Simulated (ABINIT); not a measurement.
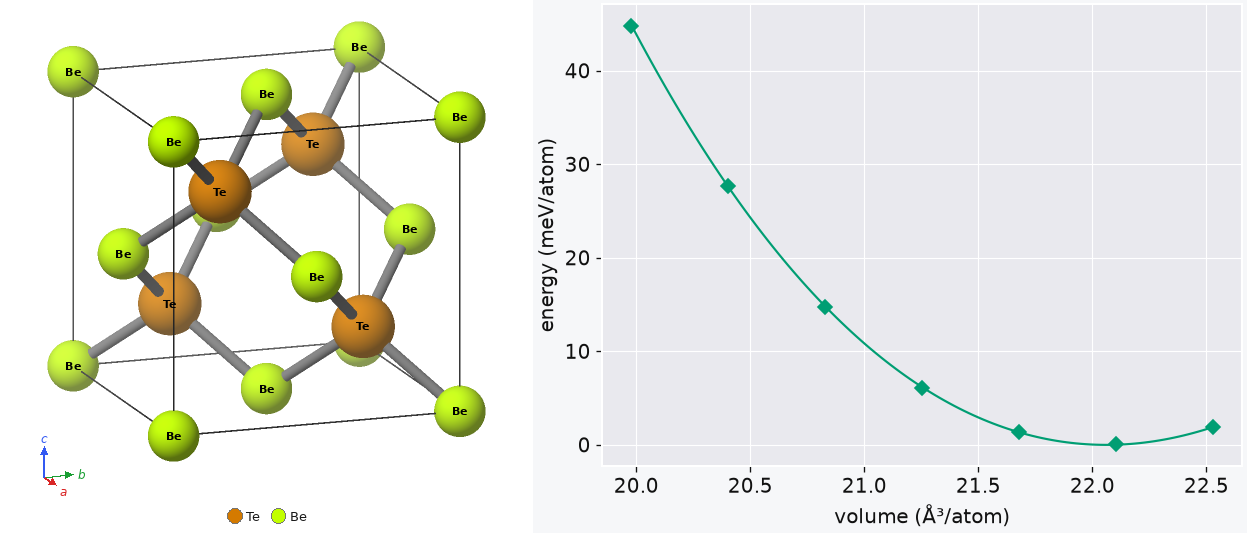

Plotted: energy against volume for BeTe, space group F-43m (No. 216). The conventional cell is drawn beside the plot.

Cell as given: a = 3.917 Å, b = 3.917 Å, c = 3.917 Å, α = 60.00°, β = 60.00°, γ = 60.00°; 2 atoms.

Computed with ABINIT 10.8.3: plane-wave DFT, no spin polarisation; energies at scaled volumes of the given cell, shape and fractions fixed, counted from the fit's minimum, third-order Birch-Murnaghan fit. Level: BLYP with D4.

- k mesh: 8×8×8
- occupations: Fermi–Dirac
- smearing width: 0.05 eV
- potentials: JTH PAW PBE v2.0
- wave cutoff: 517 eV
- program settings: ecut fine grid 1034.03 eV

This calculation gives: equilibrium volume 22.06 Å³/atom and bulk modulus 63.4 GPa.

Now the level changes from BLYP with D4 to AM05 with D4. What happens?

The equilibrium volume falls from 22.06 to 21.72 Å³/atom (−1.5 %) and the bulk modulus falls from 63.4 to 60.1 GPa (−5.2 %).

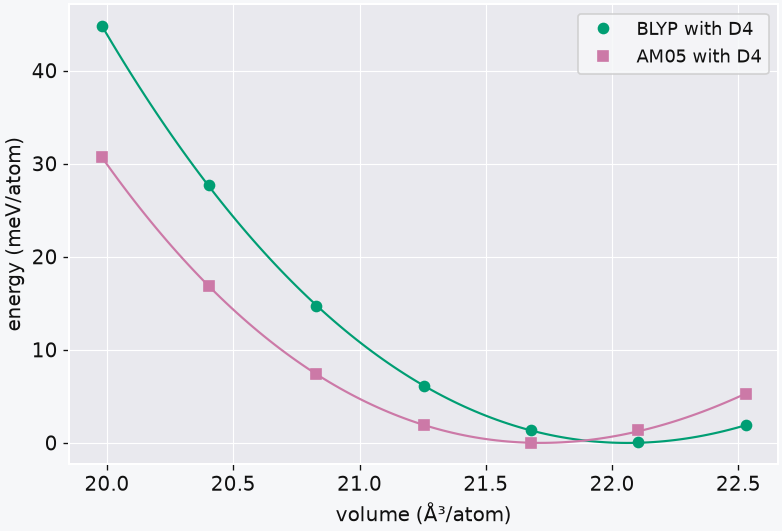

The two results together.

For both, limits of the calculation: pressures at fixed basis lie under the slope of the energies.

V0 and the bulk modulus come from third-order Birch–Murnaghan fits.

Wall times with 2 atoms in the input: BLYP+D4 equation of state, 88 s on one thread of Arm Neoverse V1; AM05+D4 equation of state, 2.2 min on one thread of Intel Xeon Platinum 8259CL (Skylake/Cascade Lake). This isn't a like-for-like benchmark. The hosts were shared, so the times are rough.
